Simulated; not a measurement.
# Ho (P6_3/mmc): phonon-mediated transition temperature

What Tc do the phonons of Ho (P6_3/mmc) give, and how does it depend on μ*? The cell shown first is the database's, unrelaxed.

Main program and level: unnamed code; DFT PBE, scalar-relativistic, plane waves, norm-conserving pseudopotentials, 4f of the trivalent lanthanide in the core.

## 1. The structure

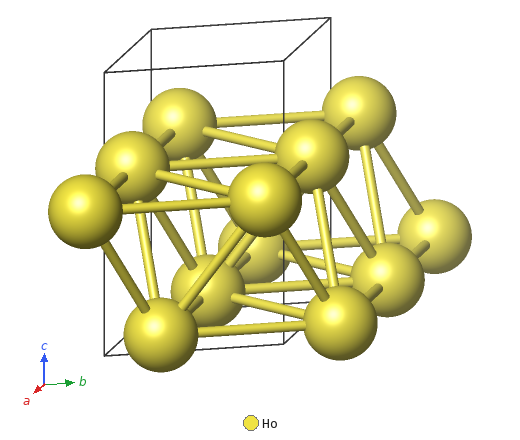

Start, viewed slightly off an axis; holmium yellow. 3×2×1 cells are drawn.

## 2. Electron–phonon run: the database cell, unrelaxed

The run that gives the couplings also evaluates McMillan's and Allen and Dynes's formulas and, where asked, the Eliashberg equations, over a range of μ*.

The input, input.yaml:

```yaml
crystal:
  lattice:
    - [3.5773, 0.0, 0.0]
    - [-1.78865, 3.098032677, 0.0]
    - [0.0, 0.0, 5.6158]
  atoms:
    - { symbol: Ho, position: [0.3333333333, 0.6666666667, 0.25] }
    - { symbol: Ho, position: [0.6666666667, 0.3333333333, 0.75] }
kpoints:
  mp_grid: { grid: [9, 9, 4] }
hamiltonian:
  xc: pbe
  pseudopotentials:
    kind: nc
    paw: { Ho: "pseudopotentials/pbe/nc/lanthanide_3plus/Ho.nc.paw" }
scf:
  occupations: { method: methfessel_paxton, width: 0.2 }
output:
  eigenvalues: true
phonons:
  method: dfpt
  qmesh: [3, 3, 2]
  temperatures: { t_max: 1000, t_step: 50 }
  qpath:
    path:
      - [[0.0, 0.0, 0.0], [0.5, 0.0, 0.0], [0.33333333, 0.33333333, 0.0], [0.0, 0.0, 0.0], [0.0, 0.0, 0.5], [0.5, 0.0, 0.5], [0.33333333, 0.33333333, 0.5], [0.0, 0.0, 0.5]]
      - [[0.5, 0.0, 0.5], [0.5, 0.0, 0.0]]
      - [[0.33333333, 0.33333333, 0.5], [0.33333333, 0.33333333, 0.0]]
    npoints: 10
  electrical_resistivity:
    mesh: [12, 12, 8]
    temperatures: [20.0, 50.0, 80.0, 100.0, 150.0, 200.0, 273.0, 300.0, 400.0, 500.0, 600.0, 800.0]
  superconductivity: { mesh: [12, 12, 8], eliashberg_equations: false }
```

The run is started by

```sh
dft run input.yaml --threads 4 --pin off --max-ram 10240MiB --backend cpu --events-out ev --progress --plain --runs-dir out
```

Numbers of over 12 decimals in the logs are rounded to 6 here.

The program printed:

```text
Engine: dft, aarch64-unknown-linux-gnu
Pseudopotentials: kind: nc
Pseudopotential: Ho, nc, valence charge 11, recommended cutoff 680.284656 eV (normal), <dir>
Functional definition: PBE
  parameter kappa = 0.804
  parameter beta = 0.066725
  exchange = pbe_x(kappa = kappa, mu = beta*pi^2/3)
  correlation = pbe_c(beta = beta)
Crystal: 2 atoms, lattice volume = 62.238 Å³
Basis set: ecut = 680.284656 eV, 2489 PW (Γ), exchange–correlation on 64×64×96 points (8 copies of the dense FFT grid, shifted against one another)
Bands: 15, of which v1, the nominal top of the filled ones, is band 11 counted from 1 (10 counted from 0)
Symmetry: 24 space group operations
k-points: 36 of 324
Non-local potential: Ho, projectors of the file, l = 0: 2, l = 1: 2, l = 2: 2, l = 3: 1
Initial density: superposition of atomic densities (chi_scale 0.1, normalization cell)
Initial wavefunctions: pseudopotential atomic-orbital guess
Functional: x = pbe(κ = 0.804, μ = 0.219515), c = pbe(β = 0.066725)
SCF iter   1: F=—  HF=-2402.797050 eV  |F-HF|=—  |Δ(HF+E_count)|=         —  Δρ=1.29e-2  dr2=1.52e-1  ethr=3.10e-3  ⟨swp⟩=4.8  Hψ=2385  notcnv=0
preconditioner: auto → Kerker (q_TF=auto, 2.294 Å⁻¹)  [metal: Δε(μ)=0.068 eV  Ē_g=2.912 eV  σ=0.200 eV  W_gap=0.28  n_scr=10 (ndim 8)  ℏωp=11.5 eV  f_vac=0.000  D(μ)=3.52/eV (n_scr^D=34)]
SCF iter   2: F=—  HF=-2402.776436 eV  |F-HF|=—  |Δ(HF+E_count)|=   2.06e-2  S|Δr|=    0.00e0  Δρ=8.62e-3  dr2=6.76e-2  ethr=6.92e-4  ⟨swp⟩=2.0  Hψ=974  notcnv=0
SCF iter   3: F=—  HF=-2402.764497 eV  |F-HF|=—  |Δ(HF+E_count)|=   1.19e-2  S|Δr|=    0.00e0  Δρ=9.68e-4  dr2=4.30e-4  ethr=3.07e-4  ⟨swp⟩=2.5  Hψ=925  notcnv=0
SCF iter   4: F=—  HF=-2402.764322 eV  |F-HF|=—  |Δ(HF+E_count)|=   1.75e-4  S|Δr|=    0.00e0  Δρ=1.28e-4  dr2=1.07e-5  ethr=1.95e-6  ⟨swp⟩=2.8  Hψ=1006  notcnv=0
SCF iter   5: F=—  HF=-2402.764324 eV  |F-HF|=—  |Δ(HF+E_count)|=   2.13e-6  S|Δr|=    0.00e0  Δρ=3.28e-5  dr2=5.82e-7  ethr=4.87e-8  ⟨swp⟩=2.2  Hψ=845  notcnv=0
SCF iter   6: F=—  HF=-2402.764324 eV  |F-HF|=—  |Δ(HF+E_count)|=   4.48e-7  S|Δr|=    0.00e0  Δρ=3.34e-6  dr2=6.88e-9  ethr=2.65e-9  ⟨swp⟩=2.3  Hψ=845  notcnv=0
SCF iter   7: F=—  HF=-2402.764324 eV  |F-HF|=—  |Δ(HF+E_count)|=   1.19e-9  S|Δr|=    0.00e0  Δρ=5.90e-7  dr2=2.16e-10  ethr=3.13e-11  ⟨swp⟩=2.4  Hψ=991  notcnv=0
SCF iter   8: F=-2402.764324 eV  HF=-2402.764324 eV  |F-HF|=4.55e-13  |Δ(HF+E_count)|=  3.46e-11  S|Δr|=    0.00e0  Δρ=9.26e-8  dr2=5.06e-12  ethr=1.00e-12  ⟨swp⟩=9.0  Hψ=3657  notcnv=0
SCF 1 converged in 8 iterations: F = -2402.764324 eV  dr2 = 5.06e-12
NSCF: frozen V_eff on 36 k-points
NSCF: frozen V_eff on 75 k-points
DFPT response loops at q = (0, 0, 0) (fractional): preconditioner auto → Kerker (q_TF=auto, 2.294 Å⁻¹) (partly filled bands, converged f_vac=0.000); β = 1.00, the filter's whole step (`scf.mixing.beta` (0.50) is not read by the response loops under this deck's `scf.mixing.preconditioner`; to damp them name `kerker` or `kerker_dos`, under which they read `scf.mixing.beta`, and type it under 1.00, their step now; both keys bind the ground state too); Broyden in place of MSR1
NSCF: frozen V_eff on 150 k-points
DFPT response loops at q = (0, 0, -0.5) (fractional): mixed as the last ones told, above
NSCF: frozen V_eff on 270 k-points
DFPT response loops at q = (0, 0.333333, 0) (fractional): mixed as the last ones told, above
NSCF: frozen V_eff on 270 k-points
DFPT response loops at q = (0, 0.333333, -0.5) (fractional): mixed as the last ones told, above
NSCF: frozen V_eff on 270 k-points
DFPT response loops at q = (0.333333, 0.333333, 0) (fractional): mixed as the last ones told, above
NSCF: frozen V_eff on 270 k-points
DFPT response loops at q = (0.333333, 0.333333, -0.5) (fractional): mixed as the last ones told, above
SCF iter   1: F=—  HF=-2402.797050 eV  |F-HF|=—  |Δ(HF+E_count)|=         —  Δρ=1.29e-2  dr2=1.52e-1  ethr=3.10e-3  ⟨swp⟩=4.8  Hψ=2385  notcnv=0
SCF iter   2: F=—  HF=-2402.776436 eV  |F-HF|=—  |Δ(HF+E_count)|=   2.06e-2  S|Δr|=    0.00e0  Δρ=8.62e-3  dr2=6.76e-2  ethr=6.92e-4  ⟨swp⟩=2.0  Hψ=974  notcnv=0
SCF iter   3: F=—  HF=-2402.764497 eV  |F-HF|=—  |Δ(HF+E_count)|=   1.19e-2  S|Δr|=    0.00e0  Δρ=9.68e-4  dr2=4.30e-4  ethr=3.07e-4  ⟨swp⟩=2.5  Hψ=925  notcnv=0
SCF iter   4: F=—  HF=-2402.764322 eV  |F-HF|=—  |Δ(HF+E_count)|=   1.75e-4  S|Δr|=    0.00e0  Δρ=1.28e-4  dr2=1.07e-5  ethr=1.95e-6  ⟨swp⟩=2.8  Hψ=1006  notcnv=0
SCF iter   5: F=—  HF=-2402.764324 eV  |F-HF|=—  |Δ(HF+E_count)|=   2.13e-6  S|Δr|=    0.00e0  Δρ=3.28e-5  dr2=5.82e-7  ethr=4.87e-8  ⟨swp⟩=2.2  Hψ=845  notcnv=0
SCF iter   6: F=—  HF=-2402.764324 eV  |F-HF|=—  |Δ(HF+E_count)|=   4.48e-7  S|Δr|=    0.00e0  Δρ=3.34e-6  dr2=6.88e-9  ethr=2.65e-9  ⟨swp⟩=2.3  Hψ=845  notcnv=0
SCF iter   7: F=—  HF=-2402.764324 eV  |F-HF|=—  |Δ(HF+E_count)|=   1.19e-9  S|Δr|=    0.00e0  Δρ=5.90e-7  dr2=2.16e-10  ethr=3.13e-11  ⟨swp⟩=2.4  Hψ=991  notcnv=0
SCF iter   8: F=-2402.764324 eV  HF=-2402.764324 eV  |F-HF|=9.09e-13  |Δ(HF+E_count)|=  3.50e-11  S|Δr|=    0.00e0  Δρ=9.24e-8  dr2=5.04e-12  ethr=1.00e-12  ⟨swp⟩=4.0  Hψ=1696  notcnv=0
SCF 2 converged in 8 iterations: F = -2402.764324 eV  dr2 = 5.04e-12
NSCF: frozen V_eff on 36 k-points
NSCF: frozen V_eff on 36 k-points
[...]
SCF converged after 8 iterations
Stability not checked: this state was not tested for a lower state beside it, because cold or Methfessel-Paxton smearing, or corrected tetrahedra, fill the levels in a way that the test cannot read (fill_not_monotonic; see scf.lower_state_search)
Free energy (F): -2402.764324 eV
Harris-Foulkes:  -2402.764324 eV  (|F-HF|=4.55e-13)
Internal energy: -2402.762189 eV  (E = F + TS)
E sigma→0 (E₀):  -2402.763790 eV
Entropy (-TS):   -0.002136 eV (-1.068 meV/atom)
Fermi energy:    10.232616 eV
--- Per-component energies (eV) ---
  E_band       = -267.896522
  E_kinetic    = 589.784496
  E_local      = -1158.893138  (includes V_loc(G=0)·N_el)
  E_nonlocal   = 28.621468
  E_hartree    = 339.742079
  E_xc         = -602.506655
  E_vxc        = -406.893532  (∫ρ·V_xc dr)
  E_ewald      = -1599.510440
  E_smearing   = -0.002136  (= −TS)
  E_closure    = 0.000000  (closes the sum)
  Σ components = -2402.764324   (vs F -2402.764324, Δ=0.00e0)
--- Band table (eV; the first three rows and the last of 36) ---
  k-point 0: bands = [... 7 lower, -13.4329, 4.9152, 7.9942, 11.3122, 12.0962, 12.0962, 12.4514, 12.7995]
  k-point 1: bands = [... 7 lower, -13.4942, 5.3639, 7.6462, 10.9965, 11.9330, 11.9330, 12.0276, 12.4582]
  k-point 2: bands = [... 7 lower, -13.5305, 6.5098, 6.5098, 11.2327, 11.2327, 12.0087, 12.0087, 12.0087]
[...]
273.00      5.1917e1              no      6.0120e1      6.0120e1      3.5511e1        5.3631e1          4.9273e1
    300.00      5.7230e1              no      6.6315e1      6.6315e1      3.9061e1        5.9155e1          5.4335e1
    400.00      7.6971e1              no      8.9424e1      8.9424e1      5.2065e1        7.9782e1          7.3178e1
    500.00      9.6872e1              no      1.1284e2      1.1284e2      6.4931e1        1.0076e2          9.2202e1
    600.00      1.1695e2              no      1.3654e2      1.3654e2      7.7772e1        1.2211e2          1.1141e2
    800.00      1.5736e2              no      1.8423e2      1.8423e2      1.0361e2        1.6586e2          1.5000e2
  mean free path at 20 K (of a tensor a third of its trace): 270 nm by what each carries, 206 by the Fermi surface alone
  Hall coefficient in a weak field at 20 K (a third of the trace): -1.676e-10 m³/C (as a tensor it moves by 47.9 % between the two finest meshes); by each state's relaxation time: -1.748e-10 m³/C; by a constant relaxation time: -9.208e-11 m³/C
  mean free path at 50 K (of a tensor a third of its trace): 19.5 nm by what each carries, 16.9 by the Fermi surface alone
  Hall coefficient in a weak field at 50 K (a third of the trace): (none: it, or that of a finer mesh, parts from a neighbouring mesh's by over half of the finer one's) (as a tensor it moves by 52.6 % between the two finest meshes); by each state's relaxation time: -1.174e-10 m³/C; by a constant relaxation time: -9.325e-11 m³/C
  mean free path at 80 K (of a tensor a third of its trace): 9.32 nm by what each carries, 8.32 by the Fermi surface alone
  Hall coefficient in a weak field at 80 K (a third of the trace): (none: it, or that of a finer mesh, parts from a neighbouring mesh's by over half of the finer one's) (as a tensor it moves by 53.0 % between the two finest meshes); by each state's relaxation time: -1.036e-10 m³/C; by a constant relaxation time: -9.319e-11 m³/C
  mean free path at 100 K (of a tensor a third of its trace): 7.03 nm by what each carries, 6.30 by the Fermi surface alone
  Hall coefficient in a weak field at 100 K (a third of the trace): (none: it, or that of a finer mesh, parts from a neighbouring mesh's by over half of the finer one's) (as a tensor it moves by 52.8 % between the two finest meshes); by each state's relaxation time: -1.005e-10 m³/C; by a constant relaxation time: -9.305e-11 m³/C
  mean free path at 150 K (of a tensor a third of its trace): 4.43 nm by what each carries, 3.99 by the Fermi surface alone
  Hall coefficient in a weak field at 150 K (a third of the trace): (none: it, or that of a finer mesh, parts from a neighbouring mesh's by over half of the finer one's) (as a tensor it moves by 51.8 % between the two finest meshes); by each state's relaxation time: -9.767e-11 m³/C; by a constant relaxation time: -9.257e-11 m³/C
  mean free path at 200 K (of a tensor a third of its trace): 3.25 nm by what each carries, 2.93 by the Fermi surface alone
  Hall coefficient in a weak field at 200 K (a third of the trace): (none: it, or that of a finer mesh, parts from a neighbouring mesh's by over half of the finer one's) (as a tensor it moves by 50.9 % between the two finest meshes); by each state's relaxation time: -9.671e-11 m³/C; by a constant relaxation time: -9.198e-11 m³/C
  mean free path at 273 K (of a tensor a third of its trace): 2.35 nm by what each carries, 2.12 by the Fermi surface alone
  Hall coefficient in a weak field at 273 K (a third of the trace): -1.053e-10 m³/C (as a tensor it moves by 49.6 % between the two finest meshes); by each state's relaxation time: -9.634e-11 m³/C; by a constant relaxation time: -9.089e-11 m³/C
  mean free path at 300 K (of a tensor a third of its trace): 2.13 nm by what each carries, 1.93 by the Fermi surface alone
  Hall coefficient in a weak field at 300 K (a third of the trace): -1.052e-10 m³/C (as a tensor it moves by 49.8 % between the two finest meshes); by each state's relaxation time: -9.632e-11 m³/C; by a constant relaxation time: -9.041e-11 m³/C
  mean free path at 400 K (of a tensor a third of its trace): 1.58 nm by what each carries, 1.43 by the Fermi surface alone
  Hall coefficient in a weak field at 400 K (a third of the trace): -1.053e-10 m³/C (as a tensor it moves by 49.6 % between the two finest meshes); by each state's relaxation time: -9.666e-11 m³/C; by a constant relaxation time: -8.819e-11 m³/C
  mean free path at 500 K (of a tensor a third of its trace): 1.26 nm by what each carries, 1.14 by the Fermi surface alone
  Hall coefficient in a weak field at 500 K (a third of the trace): (none: it, or that of a finer mesh, parts from a neighbouring mesh's by over half of the finer one's) (as a tensor it moves by 51.1 % between the two finest meshes); by each state's relaxation time: -9.685e-11 m³/C; by a constant relaxation time: -8.536e-11 m³/C
  mean free path at 600 K (of a tensor a third of its trace): 1.05 nm by what each carries, 0.946 by the Fermi surface alone
  mean free path at 800 K (of a tensor a third of its trace): 0.803 nm by what each carries, 0.704 by the Fermi surface alone
  the resistivity times a path that all electrons share, by the Fermi surface of the deck's mesh alone (a third of the trace): 1.113e-15 Ω·m²
  not converged in the mesh (λ; λ_tr; the resistivity at 20 K by 25.16 %; the resistivity at 50 K by 36.19 %; the resistivity at 80 K by 38.55 %; the resistivity at 100 K by 39.19 %; the resistivity at 150 K by 40.36 %; the resistivity at 200 K by 41.19 %; the resistivity at 273 K by 41.08 %; the resistivity at 300 K by 41.02 %; the resistivity at 400 K by 39.52 %; the resistivity at 500 K by 37.07 %; the resistivity [...]
  vibrations of 18 cells: unjudged by the run; compare a larger repeat
  the changes of the potential over all sites missed a rigid shift's by 0.00 % (the site terms' by 0.00 %)
  at the force constants' own smearing the fine mesh and the k-points of their solves give squared frequencies that differ by 11.7 % of the larger at the most, at (0, 0, 0)
--- Superconductivity: potentials and phonons of a 3×3×2 supercell ---
  pairing by harmonic phonons, in the closed forms alone; spin fluctuations are left out, and so is spin–orbit coupling
           mesh         λ    ħω_log (meV)  μ* declared at (meV)
        12×12×8    0.7066           8.211                8.872
          6×6×4    0.6839           8.376                9.015
  λ by the species' shares of the modes' patterns: Ho 0.7066
  transition temperature on the deck's mesh (K), isotropic and anisotropic, restricted to the Fermi surface (FSR) and over the full bandwidth (FBW), and the last with the density of states resolved in a narrower window:
        μ*   McMillan   Allen–Dynes      iso. FSR      iso. FBW    aniso. FSR    aniso. FBW  narrow window
      0.08      3.952         4.102             -             -             -             -              -
      0.10      3.390         3.508             -             -             -             -              -
      0.12      2.861         2.952             -             -             -             -              -
      0.13      2.609         2.689             -             -             -             -              -
      0.14      2.368         2.437             -             -             -             -              -
      0.16      1.915         1.967             -             -             -             -              -
      0.20      1.149         1.176             -             -             -             -              -
  not judged without the Eliashberg equations: between neighbouring meshes, the two finest first, λ moves by 3.22 %
  vibrations of 18 cells: unjudged by the run; compare a larger repeat
  the changes of the potential over all sites missed a rigid shift's by 0.00 % (the site terms' by 0.00 %)
  at the force constants' own smearing the fine mesh and the k-points of their solves give squared frequencies that differ by 11.7 % of the larger at the most, at (0, 0, 0)
```

Elapsed: 2.9 min, on 4 threads of Arm Neoverse V2, shared host; peak memory 2.2 GiB; 11 min of CPU time.

The column dr2 measures how far the density is from self-consistency, as an energy; F and HF (Harris–Foulkes) agree once it is small.

This run has no spin polarisation, although Ho can carry a moment.

Numbers from this step:

- volume per atom: 31.12 Å³
- metallic on mesh: yes
- gap on the k-mesh: 0 eV
- zero point energy: 0.02893 eV/cell
- share of imaginary modes in the plain interpolation between solved wavevectors: 0
- highest frequency, solved or plainly interpolated: 111.8 cm⁻¹
- Debye temperature (second moment): 149 K
- resistivity at 300 K: 57.23 μΩ cm, mean of the axes
- coupling constant λ: 0.7066
- density of states at the Fermi level: 1.772 states/eV a spin and cell
- log mean phonon energy ħω_log: 8.211 meV
- transport coupling constant λ_tr: 0.7725, 0.7725, 0.8064 (xx, yy, zz)
- Drude plasma energy: 3.695, 3.695, 4.881 eV (xx, yy, zz)
- resistivity times mean free path: 13.16, 13.16, 7.068 × 10⁻¹⁶ Ω m² (xx, yy, zz)
- second-moment phonon energy ħω₂: 8.872 meV
- coupling λ by branch: 0.18, 0.154, 0.121, 0.102, 0.0838, 0.0654 (branches by rank of frequency)

Transition temperatures:

```
  μ*  McMillan Tc (K)  Allen–Dynes Tc (K)
0.08             3.95                 4.1
 0.1             3.39                3.51
0.12             2.86                2.95
0.13             2.61                2.69
0.14             2.37                2.44
0.16             1.92                1.97
 0.2             1.15                1.18
```

[end of part 1 of 2]

[Logs are printed without paths, hosts, clocks, repeated set-up lines and the standing remarks that a program may print on its own settings, such as how far it seeks lower states.]

[Hosts, paths, dates, database ids (printed as entryN), source tags and the programs' standing remarks are cut or masked in the printed files.]
